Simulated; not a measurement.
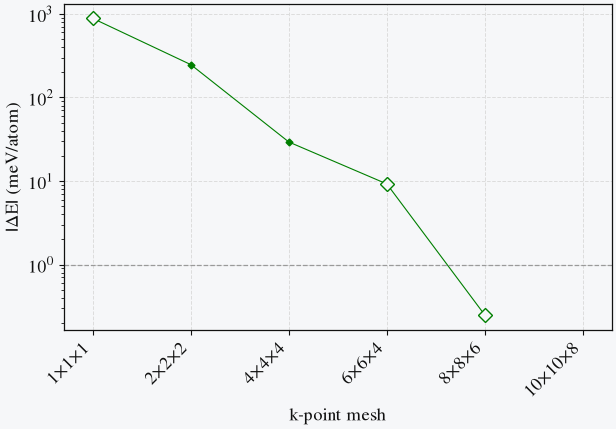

Scan of the k-point mesh.
LiHPd (P1, 3 atoms in the cell); DFT PBEsol, scalar-relativistic, plane waves, PAW; cutoff 420 eV, Gaussian smearing of 0.1 eV.
ΔE is the free energy less its value at the densest setting, 10×10×8.
Dashed lines or grey bands mark the tolerance: 1 meV/atom.
On logarithmic panels, open markers lie below the reference value and filled ones above.
The atoms sit off their equilibrium sites.

From which setting is the free energy converged to 1 meV/atom?

The free energy is within 1 meV/atom of the densest setting's value from 8×8×6 on. That rests on a single mesh and may be a chance crossing. It is off by 880 meV/atom at 1×1×1, 29 meV/atom at 4×4×4 and 9.2 meV/atom at 6×6×4 (on both sides of it). The system is metallic at this level, and the Fermi surface makes the k-point sum converge slowly and unevenly.

Cost: 6 timed runs behind this (PBEsol single point; inputs of 3 atoms) needed 0.67 to 12 s of wall time each (median 2 s), on 2 threads (processor not recorded). The program was a development build.
